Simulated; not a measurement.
**KCl: energies, forces and stress near the listed structure**

Aim: see how energy, forces, stress and gap of KCl answer to random distortions, swapped elements, distortions that keep the symmetry. Nothing is relaxed unless a step says so.

Method: DFT PBE, scalar-relativistic, plane waves, PAW.

### Step 1. Starting point

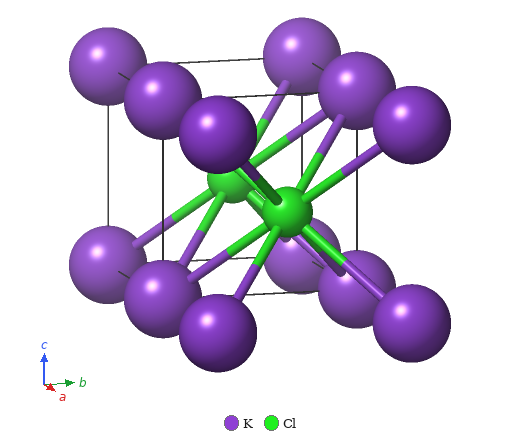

Start, viewed slightly off an axis; potassium purple, chlorine green. 2×1×1 cells are drawn. Atoms on the faces are drawn again on the opposite ones.

As a file:

```cif
data_structure
_symmetry_space_group_name_H-M 'P 1'
_symmetry_Int_Tables_number 1
_cell_length_a 3.8392
_cell_length_b 3.8392
_cell_length_c 3.8392
_cell_angle_alpha 90.000
_cell_angle_beta 90.000
_cell_angle_gamma 90.000
_cell_volume 56.59
loop_
_atom_site_label
_atom_site_type_symbol
_atom_site_fract_x
_atom_site_fract_y
_atom_site_fract_z
_atom_site_occupancy
K1 K 0.00000 0.00000 0.00000 1
Cl1 Cl 0.50000 0.50000 0.50000 1
```

The structure comes from the Materials Project (structure only).

### Step 2. A change within the space group

What differs from the listed cell: strain xx, yy, zz, yz, xz, xy = +1.1, +1.1, +1.1, +0.0, +0.0, +0.0 %.

Input file input.yaml:

```yaml
crystal:
  lattice:
    - [3.8818494676, 0.0, 0.0]
    - [0.0, 3.8818494676, 0.0]
    - [0.0, 0.0, 3.8818494676]
  atoms:
    - { symbol: K, position: [0.0, 0.0, 0.0] }
    - { symbol: Cl, position: [0.5, 0.5, 0.5] }
basis:
  ecutwfc: 420
kpoints:
  mp_grid: { grid: [6, 6, 6] }
hamiltonian:
  xc: pbe
scf:
  occupations: { method: gaussian, width: 0.02 }
output:
  forces: true
  stress: true
  eigenvalues: true
  populations: true
```

Standard output, cut to the lines that bear on the results:

```text
Warning: RAYON_NUM_THREADS=1 ignored (pool sized by the plan → 1); use --threads N
[...]
Pseudopotentials: kind: paw
Pseudopotential: K, paw, valence charge 9, recommended cutoff 420 eV (normal), K.paw
Pseudopotential: Cl, paw, valence charge 7, recommended cutoff 420 eV (normal), Cl.paw
Functional definition: PBE
[...]
Crystal: 2 atoms, lattice volume = 58.495 Å³
Basis set: ecut = 420 eV, 1189 PW (Γ), exchange–correlation on 54×54×54 points (8 copies of the dense FFT grid, shifted against one another)
Bands: 12, of which v1, the nominal top of the filled ones, is band 8 counted from 1 (7 counted from 0)
Symmetry: 48 space group operations
Space group: Pm-3m (ITA 221), of the structure as read, at distance tolerance 3.9e-5 Å
k-points: 20 of 216
[...]
SCF iter   1: F=—  HF=-2621.065987 eV  |F-HF|=—  |Δ(HF+E_count)|=         —  Δρ=4.01e-4  dr2=1.39e-4  ethr=1.77e-3  ⟨swp⟩=7.0  Hψ=1606  notcnv=0
[...]
SCF iter   6: F=-2621.065798 eV  HF=-2621.065798 eV  |F-HF|=5.92e-10  |Δ(HF+E_count)|=   1.07e-9  Δρ=9.61e-7  dr2=7.69e-10  ethr=1.02e-10  ⟨swp⟩=2.0  Hψ=860  notcnv=0
[...]
SCF converged after 6 iterations
Free energy (F): -2621.065798 eV
[...]
E sigma→0 (E₀):  -2621.065798 eV
Fermi energy:    4.213020 eV
[...]
--- Forces (eV/Å), atoms counted from 1 ---
  atom   1  K     -0.00000000    -0.00000000    -0.00000000
  atom   2  Cl     0.00000000    -0.00000000     0.00000000
[...]
--- Stress (GPa, compression-positive) ---
       -0.617845       0.000000       0.000000
        0.000000      -0.617845       0.000000
        0.000000       0.000000      -0.617845
  P = ⅓ Tr σ = -0.6178 GPa (-6.178 kbar)
--- Band table (eV; the first three rows and the last of 20) ---
  k-point 0: bands = ["-26.2370", "-10.6255", "-9.6298", "-9.6298", "-9.6298", "1.6854", "1.6854", "1.6854", "6.5446", "8.4641", "8.4641", "12.3462"]
[...]
--- Löwdin populations: 2 sites ---
  site symbol       q [e]
     0      K      8.2365
     1     Cl      7.7051
  spilling = 0.003654 (of n_electrons = 16.000000)
```

It took 1.2 s on 1 thread of an Arm CPU, shared host; peak memory 0.28 GiB.

By site:

```csv
atom,Löwdin electrons
K1,8.24
Cl2,7.71
```

### Step 3. Substitution of an element, cell strained: Cl → I, first probe

Against the listed cell: I takes all sites of Cl, and lengths are scaled by 1.073 as a first guess of the size; strain xx, yy, zz, yz, xz, xy = +1.9, +1.9, +1.9, +0.0, +0.0, +0.0 %.

Input file input.yaml:

```yaml
crystal:
  lattice:
    - [4.1963166525, 0.0, 0.0]
    - [0.0, 4.1963166525, 0.0]
    - [0.0, 0.0, 4.1963166525]
  atoms:
    - { symbol: K, position: [0.0, 0.0, 0.0] }
    - { symbol: I, position: [0.5, 0.5, 0.5] }
basis:
  ecutwfc: 420
kpoints:
  mp_grid: { grid: [4, 4, 4] }
hamiltonian:
  xc: pbe
scf:
  occupations: { method: gaussian, width: 0.1 }
output:
  forces: true
  stress: true
  eigenvalues: true
```

Standard output, cut to the lines that bear on the results:

```text
[...]
SCF converged after 7 iterations
Free energy (F): -9053.510449 eV
[...]
E sigma→0 (E₀):  -9053.510449 eV
Fermi energy:    6.307264 eV
[...]
--- Forces (eV/Å), atoms counted from 1 ---
  atom   1  K     -0.00000000     0.00000000    -0.00000000
  atom   2  I      0.00000000    -0.00000000     0.00000000
[...]
--- Stress (GPa, compression-positive) ---
        1.714457      -0.000000       0.000000
       -0.000000       1.714457       0.000000
        0.000000       0.000000       1.714457
  P = ⅓ Tr σ = 1.7145 GPa (17.145 kbar)
--- Band table (eV; the first three rows and the last of 10) ---
  k-point 0: bands = ["-38.7836", "-38.7836", "-38.7836", "-38.7822", "-38.7822", "-24.7820", "-8.2370", "-8.2370", "-8.2370", "-6.7945", "4.1510", "4.1510", "4.1510", "8.0608", "9.1717", "9.1717", "12.9839"]
[...]
```

Wall time 1.1 s (1 thread of an Arm CPU, shared host); peak memory 0.29 GiB.

### Step 4. One element swapped, cell strained: Cl → I

input.yaml, as its differences from that of step 3:

```diff
@@ -11,3 +11,3 @@
 kpoints:
-  mp_grid: { grid: [4, 4, 4] }
+  mp_grid: { grid: [6, 6, 6] }
 hamiltonian:
@@ -15,3 +15,3 @@
 scf:
-  occupations: { method: gaussian, width: 0.1 }
+  occupations: { method: gaussian, width: 0.02 }
 output:
@@ -20 +20,2 @@
   eigenvalues: true
+  populations: true
```

Standard output, cut to the lines that bear on the results:

```text
Warning: RAYON_NUM_THREADS=1 ignored (pool sized by the plan → 1); use --threads N
[...]
[... 2 set-up lines as earlier in the session ...]
Pseudopotential: I, paw, valence charge 17, recommended cutoff 420 eV (normal), I.paw
[... 1 set-up line as earlier in the session ...]
[...]
Crystal: 2 atoms, lattice volume = 73.893 Å³
Basis set: ecut = 420 eV, 1419 PW (Γ), exchange–correlation on 60×60×60 points (8 copies of the dense FFT grid, shifted against one another)
Bands: 17, of which v1, the nominal top of the filled ones, is band 13 counted from 1 (12 counted from 0)
[... 1 set-up line as earlier in the session ...]
Space group: Pm-3m (ITA 221), of the structure as read, at distance tolerance 4.2e-5 Å
k-points: 20 of 216
[...]
SCF iter   1: F=—  HF=-9053.521680 eV  |F-HF|=—  |Δ(HF+E_count)|=         —  Δρ=5.12e-4  dr2=2.20e-4  ethr=1.77e-3  ⟨swp⟩=8.1  Hψ=2039  notcnv=0
[...]
SCF iter   7: F=-9053.521222 eV  HF=-9053.521222 eV  |F-HF|=1.09e-8  |Δ(HF+E_count)|=   8.15e-8  Δρ=2.43e-6  dr2=7.29e-9  ethr=3.85e-10  ⟨swp⟩=6.0  Hψ=1428  notcnv=0
[...]
SCF converged after 7 iterations
Free energy (F): -9053.521222 eV
[...]
E sigma→0 (E₀):  -9053.521222 eV
Fermi energy:    6.299913 eV
[...]
--- Forces (eV/Å), atoms counted from 1 ---
  atom   1  K     -0.00000000    -0.00000000    -0.00000000
  atom   2  I      0.00000000    -0.00000000     0.00000000
[...]
--- Stress (GPa, compression-positive) ---
        1.632593      -0.000000       0.000000
        0.000000       1.632593       0.000000
        0.000000       0.000000       1.632593
  P = ⅓ Tr σ = 1.6326 GPa (16.326 kbar)
--- Band table (eV; the first three rows and the last of 20) ---
  k-point 0: bands = ["-38.7993", "-38.7993", "-38.7993", "-38.7979", "-38.7979", "-24.7775", "-8.2326", "-8.2326", "-8.2326", "-6.8044", "4.1434", "4.1434", "4.1434", "8.0572", "9.1692", "9.1692", "12.9857"]
[...]
--- Löwdin populations: 2 sites ---
  site symbol       q [e]
     0      K      8.3060
     1      I     17.6279
  spilling = 0.002544 (of n_electrons = 26.000000)
```

Wall time 2.1 s (1 thread of an Arm CPU, shared host); peak memory 0.31 GiB.

Site by site:

```csv
atom,Löwdin electrons
K1,8.31
I2,17.63
```

### Step 5. A random distortion, cell strained

The change: strain xx, yy, zz, yz, xz, xy = +3.4, +2.8, +2.4, -0.3, +0.2, -0.1 %; atoms moved by 0.06 Å root mean square, at most 0.06 Å.

Input file input.yaml:

```yaml
crystal:
  lattice:
    - [3.9681162017, -0.0044918593, 0.0061427136]
    - [-0.0044918593, 3.9470774076, -0.0107113568]
    - [0.0061427136, -0.0107113568, 3.9315670558]
  atoms:
    - { symbol: K, position: [-0.0150291884, 0.0018623691, -0.0038549738] }
    - { symbol: Cl, position: [0.5150291884, 0.4981376309, 0.5038549738] }
basis:
  ecutwfc: 420
kpoints:
  mp_grid: { grid: [6, 6, 6] }
hamiltonian:
  xc: pbe
scf:
  occupations: { method: gaussian, width: 0.02 }
output:
  forces: true
  stress: true
  eigenvalues: true
```

Standard output, cut to the lines that bear on the results:

```text
Warning: RAYON_NUM_THREADS=1 ignored (pool sized by the plan → 1); use --threads N
[...]
[... 4 set-up lines as earlier in the session ...]
[...]
Crystal: 2 atoms, lattice volume = 61.577 Å³
Basis set: ecut = 420 eV, 1215 PW (Γ), exchange–correlation on 54×54×54 points (8 copies of the dense FFT grid, shifted against one another)
Bands: 12, of which v1, the nominal top of the filled ones, is band 8 counted from 1 (7 counted from 0)
Symmetry: 1 space group operations
Space group: P1 (ITA 1), of the structure as read, at distance tolerance 3.9e-5 Å
k-points: 112 of 216 (time reversal used)
[...]
SCF iter   1: F=—  HF=-2621.044359 eV  |F-HF|=—  |Δ(HF+E_count)|=         —  Δρ=3.87e-4  dr2=1.28e-4  ethr=1.77e-3  ⟨swp⟩=7.4  Hψ=9271  notcnv=0
[...]
SCF iter   6: F=-2621.044275 eV  HF=-2621.044275 eV  |F-HF|=2.82e-11  |Δ(HF+E_count)|=   3.59e-9  Δρ=4.68e-7  dr2=1.33e-10  ethr=6.63e-12  ⟨swp⟩=1.0  Hψ=3921  notcnv=0
[...]
SCF converged after 6 iterations
Free energy (F): -2621.044275 eV
[...]
E sigma→0 (E₀):  -2621.044275 eV
Fermi energy:    3.747935 eV
[...]
--- Forces (eV/Å), atoms counted from 1 ---
  atom   1  K      0.03383044    -0.00333001     0.00835875
  atom   2  Cl    -0.03382112     0.00332860    -0.00835664
[...]
--- Stress (GPa, compression-positive) ---
       -1.441036      -0.011778       0.025941
       -0.011778      -1.245834       0.002148
        0.025941       0.002148      -1.092710
  P = ⅓ Tr σ = -1.2599 GPa (-12.599 kbar)
--- Band table (eV; the first three rows and the last of 112) ---
  k-point 0: bands = ["-26.7053", "-10.9197", "-10.1062", "-10.1054", "-10.1039", "1.2949", "1.3207", "1.3410", "5.9776", "8.1221", "8.1364", "11.8106"]
[...]
```

Wall time 7.3 s (1 thread of an Arm CPU, shared host); peak memory 0.37 GiB.

### Step 6. All points side by side

```
step                                        case  energy (meV/atom)  pressure (GPa)  largest force (eV/Å)  gap on the mesh (eV)
   2             a change within the space group               +0.0            -0.6                  0.00                  4.66
   4  one element swapped, cell strained: Cl → I                n/a             1.6                  0.00                  3.51
   5          a random distortion, cell strained              +10.8            -1.3                  0.04                  4.46
```

Energies are counted from step 2, with the smearing taken to zero. Other atoms or functionals have another zero of energy (n/a). 

Among the distorted cells of the listed formula and level the gap runs from 4.46 eV to 4.66 eV. Spin-orbit coupling is left out, which matters for the bands of I.

The gaps are Kohn-Sham values of a semilocal functional, not quasiparticle or optical gaps. Such gaps usually fall short of the measured ones; spin-orbit coupling, left out here, narrows gaps with I, so the two errors partly cancel.
